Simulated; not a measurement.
**Single-point calculation of BaTiO₃**

System: BaTiO₃ (P4mm, 10 atoms in the cell).
Method: DFT PBE+U, scalar-relativistic, plane waves, PAW, PAW set soft_1, Ueff = 4 eV on Ti d, no spin polarisation.

The structure derives from an entry of the Crystallography Open Database. Figures and captions count atoms from 1; the log counts them from 0 in places.

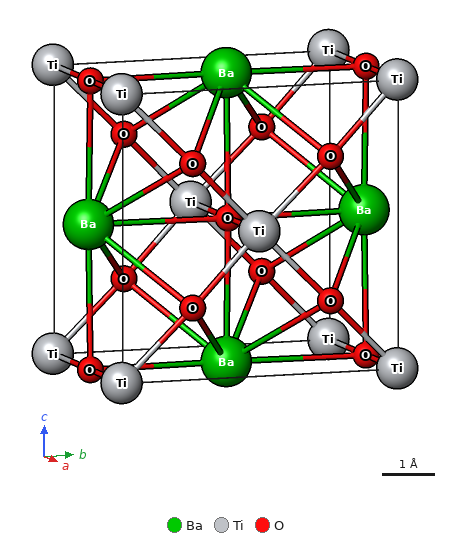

**Figure 1.** The structure (ball-and-stick view of the cell of the calculation, seen slightly off an axis). An atom can appear more than once, as a periodic image.

**Input file**
```yaml
crystal:
  lattice:
    - [-4.0288515463, 0.0, 0.0]
    - [0.0, 4.0288515463, 4.0288515463]
    - [0.0, 4.0288515463, -4.0288515463]
  atoms:
    - { symbol: Ba, position: [0.4995101531, 0.5, 0.0] }
    - { symbol: Ba, position: [0.4995101531, 0.0, 0.5] }
    - { symbol: Ti, position: [0.9819209643, 0.5, 0.5] }
    - { symbol: Ti, position: [0.9819209643, 0.0, 0.0] }
    - { symbol: O, position: [0.5293880275, 0.5, 0.5] }
    - { symbol: O, position: [0.5293880275, 0.0, 0.0] }
    - { symbol: O, position: [0.0144533833, 0.25, 0.25] }
    - { symbol: O, position: [0.0144533833, 0.75, 0.75] }
    - { symbol: O, position: [0.0144533833, 0.25, 0.75] }
    - { symbol: O, position: [0.0144533833, 0.75, 0.25] }
basis:
  ecutwfc: 520.0
kpoints:
  mp_grid: { grid: [8, 6, 6] }
hamiltonian:
  xc: pbe
  pseudopotentials: { kind: paw, paw: { folder: soft_1 } }
  hubbard: { sites: [{ species: Ti, l: d, u_eff: 4.0 }] }
scf:
  occupations: { method: gaussian, width: 0.05 }
output:
  forces: true
  stress: true
  eigenvalues: true
  write_density: true
  write_potential: true
  elf: true
  volumetric_format: npy
```

Run on 4 threads of AMD EPYC (Zen 5), 16 GiB of memory available, shared host.

Run as:
```bash
dft run input.yaml --threads 4 --pin off --max-ram 8192MiB --backend cpu --events-out ev --progress --plain --runs-dir out
```

**Log**
```
Ba: projections on atomic orbitals take those of the free atom [Kr 4d10] 5s2 5p6 6s2, of charge +0.00 (hamiltonian.pseudopotentials.projection_atoms); the dataset's partial waves leave at most 1.0e-5 of an orbital's norm unspanned inside its sphere
Ti: projections on atomic orbitals take those of the free atom [Ne] 3s2 3p6 3d2 4s2, of charge +0.00 (hamiltonian.pseudopotentials.projection_atoms); the dataset's partial waves leave at most 4.5e-7 of an orbital's norm unspanned inside its sphere
O: projections on atomic orbitals take those of the free atom [He] 2s2 2p4, of charge +0.00 (hamiltonian.pseudopotentials.projection_atoms); the dataset's partial waves leave at most 1.9e-8 of an orbital's norm unspanned inside its sphere
Engine: dft, x86_64-unknown-linux-gnu
Pseudopotentials: kind: paw
Pseudopotential: Ba, paw, valence charge 10, recommended cutoff 420 eV (normal), [file]
Pseudopotential: Ti, paw, valence charge 12, recommended cutoff 420 eV (normal), [file]
Pseudopotential: O, paw, valence charge 6, recommended cutoff 420 eV (normal), [file]
Functional definition: PBE
  parameter kappa = 0.804
  parameter beta = 0.06672455060314922
  exchange = pbe_x(kappa = kappa, mu = beta*pi^2/3)
  correlation = pbe_c(beta = beta)
Crystal: 10 atoms, lattice volume = 130.790 Å³
Basis set: ecut = 520 eV, 3531 PW (Γ), exchange–correlation on 60×90×90 points (8 copies of the dense FFT grid, shifted against one another)
Bands: 50, of which v1, the nominal top of the filled ones, is band 40 counted from 1 (39 counted from 0)
Symmetry: 16 space group operations
Space group: P4mm (ITA 99), of the structure as read, at distance tolerance 5.1e-5 Å
k-points: 50 of 288 (time reversal used)
Non-local potential: Ba, projectors of the file, l = 0: 3, l = 1: 2, l = 2: 2, l = 3: 2
Non-local potential: Ti, projectors of the file, l = 0: 3, l = 1: 2, l = 2: 3, l = 3: 1
Non-local potential: O, projectors of the file, l = 0: 2, l = 1: 2, l = 2: 1
PAW form: soft (Blöchl's): semilocal exchange-correlation on the pseudo side does not see the compensation charge
PAW one-centre angular grid: Ba, 194 points (default); XC on 64 Gauss nodes
PAW one-centre angular grid: Ti, 590 points (default); XC on 64 Gauss nodes
PAW one-centre angular grid: O, 110 points (default); XC on 64 Gauss nodes
Initial density: superposition of atomic densities (chi_scale 0.1, normalization cell, long waves of neutral atoms under a Hubbard term (reshape's long-wave potential 0.00 eV rms, cloud 2.81 Å wide))
Initial wavefunctions: pseudopotential atomic-orbital guess
Functional: x = pbe(κ = 0.804, μ = 0.2195149727645171), c = pbe(β = 0.06672455060314922)
SCF iter   1: F=—  HF=-20313.890524 eV  |F-HF|=—  |Δ(HF+E_count)|=         —  Δρ=5.94e-2  dr2=6.74e0  ethr=3.10e-3  ⟨swp⟩=8.1  Hψ=10472  notcnv=0  defer=2
preconditioner: auto → Resta (q_TF=auto, 2.514 Å⁻¹)  ε∞=5.3  [insulator: Δε(μ)=3.395 eV  Ē_g=12.123 eV  σ=0.050 eV  W_gap=1.00  n_scr=38 (ndim 8)  ℏωp=25.2 eV  f_vac=0.000  D(μ)=0.00/eV (n_scr^D=0)  ε∞_Penn≈5.3]
SCF iter   2: F=—  HF=-20312.711032 eV  |F-HF|=—  |Δ(HF+E_count)|=    1.18e0  Δρ=2.99e-2  dr2=1.21e0  ethr=3.10e-3  ⟨swp⟩=3.4  Hψ=5539  notcnv=0  defer=146
SCF iter   3: F=—  HF=-20312.593887 eV  |F-HF|=—  |Δ(HF+E_count)|=   1.17e-1  Δρ=1.44e-2  dr2=3.36e-1  ethr=1.51e-3  ⟨swp⟩=2.2  Hψ=3769  notcnv=0  defer=146
SCF iter   4: F=—  HF=-20312.579653 eV  |F-HF|=—  |Δ(HF+E_count)|=   1.42e-2  Δρ=7.18e-3  dr2=6.28e-2  ethr=4.20e-4  ⟨swp⟩=2.4  Hψ=4279  notcnv=0  defer=139
SCF iter   5: F=—  HF=-20312.579045 eV  |F-HF|=—  |Δ(HF+E_count)|=   6.08e-4  Δρ=1.62e-3  dr2=3.26e-3  ethr=7.85e-5  ⟨swp⟩=2.3  Hψ=4039  notcnv=0  defer=124
SCF iter   6: F=—  HF=-20312.580398 eV  |F-HF|=—  |Δ(HF+E_count)|=   1.35e-3  Δρ=5.53e-4  dr2=4.40e-4  ethr=4.08e-6  ⟨swp⟩=2.0  Hψ=4067  notcnv=0  defer=124
SCF iter   7: F=—  HF=-20312.580462 eV  |F-HF|=—  |Δ(HF+E_count)|=   6.38e-5  Δρ=2.77e-4  dr2=9.33e-5  ethr=5.51e-7  ⟨swp⟩=2.0  Hψ=3393  notcnv=0  defer=124
SCF iter   8: F=—  HF=-20312.580460 eV  |F-HF|=—  |Δ(HF+E_count)|=   1.46e-6  Δρ=4.66e-5  dr2=2.07e-6  ethr=1.17e-7  ⟨swp⟩=2.0  Hψ=3735  notcnv=0  defer=124
SCF iter   9: F=—  HF=-20312.580463 eV  |F-HF|=—  |Δ(HF+E_count)|=   2.49e-6  Δρ=1.18e-5  dr2=2.78e-7  ethr=2.58e-9  ⟨swp⟩=2.0  Hψ=3849  notcnv=0  defer=124
SCF iter  10: F=-20312.580463 eV  HF=-20312.580463 eV  |F-HF|=4.19e-9  |Δ(HF+E_count)|=   1.29e-7  Δρ=1.81e-6  dr2=5.02e-9  ethr=1.25e-10  ⟨swp⟩=16.7  Hψ=17718  notcnv=0
SCF 1 converged in 10 iterations: F = -20312.580463 eV  dr2 = 5.02e-9
  greatest PAW one-centre occupation: 0.999 electrons in one spin orbital (limit 2), on the Ti atom at site 3 (counted from 0), in its partial waves of l = 0
```

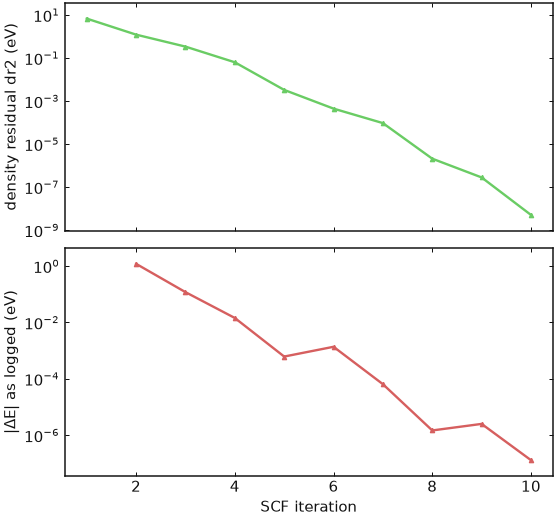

**Figure 2.** Convergence of the self-consistent field: density residual dr2 and size of the energy change against the SCF iteration. The residual falls at every step.

```
SCF converged after 10 iterations
Free energy (F): -20312.580463 eV
Harris-Foulkes:  -20312.580463 eV  (|F-HF|=4.19e-9)
Internal energy: -20312.580463 eV  (E = F + TS)
E sigma→0 (E₀):  -20312.580463 eV
Fermi energy:    11.416116 eV
--- Per-component energies (eV) ---
  E_band       = -308.973125
  E_kinetic    = 1890.903192
  E_local      = -4415.266998  (includes V_loc(G=0)·N_el)
  E_nonlocal   = 612.930463
  E_hartree    = 1691.632910
  E_xc         = -1065.611815
  E_vxc        = -1105.068649  (∫ρ·V_xc dr)
  E_hubbard    = 6.747059  (on-site DFT+U / exact-exchange correction)
  E_vhub       = 4.694392  (the Hubbard potential's part of the band-sum identity)
  E_paw        = -13444.236267  (= ΣΔE_a)
  E_vpaw       = -680.432160  (= ΣTr[D̂ρ^β])
  E_aug_tail   = 0.001191  (compensation charges beyond the density's cutoff)
  E_ewald      = -5589.680198
  E_smearing   = -0.000000  (= −TS)
  E_closure    = -0.000000  (closes the sum)
  Σ components = -20312.580463   (vs F -20312.580463, Δ=0.00e0)
--- Forces (eV/Å), atoms counted from 1 ---
  atom   1  Ba     0.05390099     0.00000000    -0.00000000
  atom   2  Ba     0.05390099     0.00000000    -0.00000000
  atom   3  Ti    -0.45164975     0.00000000     0.00000000
  atom   4  Ti    -0.45164975    -0.00000000     0.00000000
  atom   5  O      0.48828073     0.00000000    -0.00000000
  atom   6  O      0.48828073     0.00000000    -0.00000000
  atom   7  O     -0.04527287    -0.00000000    -0.00000000
  atom   8  O     -0.04527287    -0.00000000    -0.00000000
  atom   9  O     -0.04527287     0.00000000    -0.00000000
  atom  10  O     -0.04527287     0.00000000    -0.00000000
  max |Σ_I F_I| component: 2.75e-5 eV/Å
--- Stress (GPa, compression-positive) ---
        5.385772       0.000000       0.000000
        0.000000       0.743684       0.000000
        0.000000       0.000000       0.743684
  P = ⅓ Tr σ = 2.2910 GPa (22.910 kbar)
--- Band table (eV; the first three rows and the last of 50) ---
  k-point 0: bands = ["-47.3731", "-47.3715", "-23.6247", "-23.6213", "-23.5791", "-23.5791", "-23.5426", "-23.5426", "-14.6024", "-14.4047", "-6.7010", "-6.4323", "-5.9849", "-5.8893", "-5.8893", "-5.8066", "0.1629", "0.1629", "0.1985", "0.1985", "0.2330", "0.5809", "5.8626", "6.5083", "6.5561", "7.7163", "7.7163", "7.7552", "7.7940", "7.7940", "8.2670", "8.8338", "8.8338", "9.1033", "9.1204", "9.1204", "9.7562", "9.8805", "9.8805", "10.2003", "12.5815", "12.8545", "12.8545", "13.9979", "14.0337", "14.0337", "14.2688", "14.3212", "14.7155", "15.2329"]
  k-point 1: bands = ["-47.3730", "-47.3717", "-23.6245", "-23.6215", "-23.5768", "-23.5766", "-23.5452", "-23.5450", "-14.5883", "-14.4170", "-6.7094", "-6.5008", "-5.9719", "-5.8827", "-5.8622", "-5.8114", "0.1661", "0.1973", "0.2285", "0.2545", "0.2696", "0.5572", "5.9785", "6.6414", "6.6448", "7.5897", "7.6734", "7.7365", "7.7444", "7.7787", "8.3643", "8.6561", "8.7402", "9.0012", "9.0670", "9.1060", "9.4460", "9.8114", "9.8247", "10.1201", "12.7704", "12.8762", "12.9061", "13.8847", "13.9640", "14.2285", "14.3221", "14.3757", "14.7656", "15.4863"]
  k-point 2: bands = ["-47.3728", "-47.3720", "-23.6238", "-23.6221", "-23.5703", "-23.5698", "-23.5521", "-23.5516", "-14.5504", "-14.4514", "-6.7216", "-6.6220", "-5.9309", "-5.8657", "-5.8435", "-5.8249", "0.1746", "0.1931", "0.3160", "0.3708", "0.4087", "0.4943", "6.2660", "6.8805", "7.0692", "7.1319", "7.5388", "7.6428", "7.6989", "7.9542", "8.2973", "8.3517", "8.4902", "8.7394", "9.0101", "9.0522", "9.0768", "9.6198", "9.7242", "9.9294", "12.9553", "13.1303", "13.2106", "13.5651", "13.7623", "13.9776", "14.5806", "14.8048", "15.0552", "16.1216"]
  k-point 49: bands = ["-47.3715", "-47.3715", "-23.6620", "-23.6620", "-23.5790", "-23.5790", "-23.5392", "-23.5392", "-14.4065", "-14.4065", "-6.1648", "-6.1648", "-6.1336", "-6.1336", "-5.8862", "-5.8862", "0.1319", "0.1319", "0.1965", "0.1965", "0.5564", "0.5564", "5.8525", "5.8525", "6.3164", "6.3164", "6.4308", "6.4308", "7.4770", "7.4770", "7.8389", "7.8389", "8.3722", "8.3722", "9.3483", "9.3483", "9.3816", "9.3816", "10.0277", "10.0277", "14.0156", "14.0156", "14.1216", "14.1216", "14.3111", "14.3111", "14.8368", "14.8368", "17.5617", "17.5617"]
Occupation matrices written to [file]
```

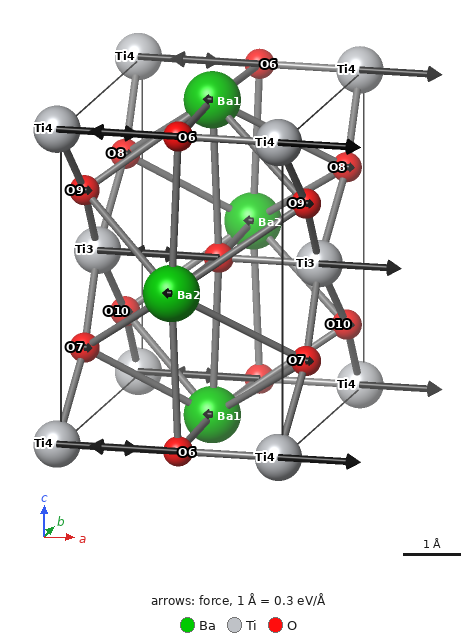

**Figure 3.** Forces on the atoms as black arrows (ball-and-stick view of the cell of the calculation, seen slightly off an axis; atoms are numbered from 1 in the order of the input). The largest act on O5, O6 (0.49 eV/Å); Ti3, Ti4 (0.45 eV/Å). The geometry is not a stationary point of this energy.

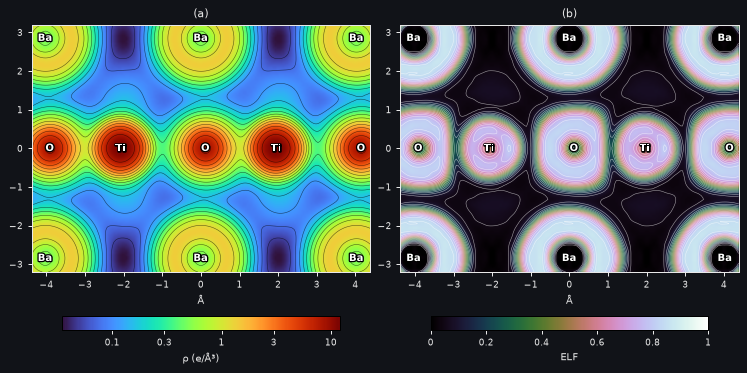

**Figure 4.** (a) valence pseudo-density; (b) ELF on the (001) plane of the calculation cell. The section cuts through Ba, Ti and O sites. Ti–O (1.82 Å): ρ at the midpoint is about 1 e/Å³; the ELF is about 0.25 at the midpoint. Ba–O (2.85 Å): ρ is about 0.18 e/Å³ halfway; the ELF is about 0.10 at the midpoint (a contact without a shared pair). Away from the nuclei the density in this plane falls to 0.03 e/Å³ at its lowest. The strong features right at Ba and Ti lie inside the PAW spheres (semicore, d or f shells) and say nothing about bonding. Core electrons are frozen (PAW), so the fields are smoothed inside the atomic spheres.

**Results in brief**

```json
{"quantity": "outcome", "value": "converged"}
{"quantity": "space group (tolerance 0.01 Å)", "value": "P4mm (99)"}
{"quantity": "electrons treated", "value": "80"}
{"quantity": "free energy", "value": "−20312.5805 eV"}
{"quantity": "Fermi energy", "value": "11.416 eV"}
{"quantity": "gap on the k-point mesh", "value": "2.33 eV"}
{"quantity": "pressure", "value": "2.29 GPa"}
{"quantity": "largest force (length of the vector)", "value": "0.488 eV/Å"}
{"quantity": "wall time", "value": "5.6 s (CPU time 21 s)"}
{"quantity": "peak memory", "value": "0.95 GiB"}
```
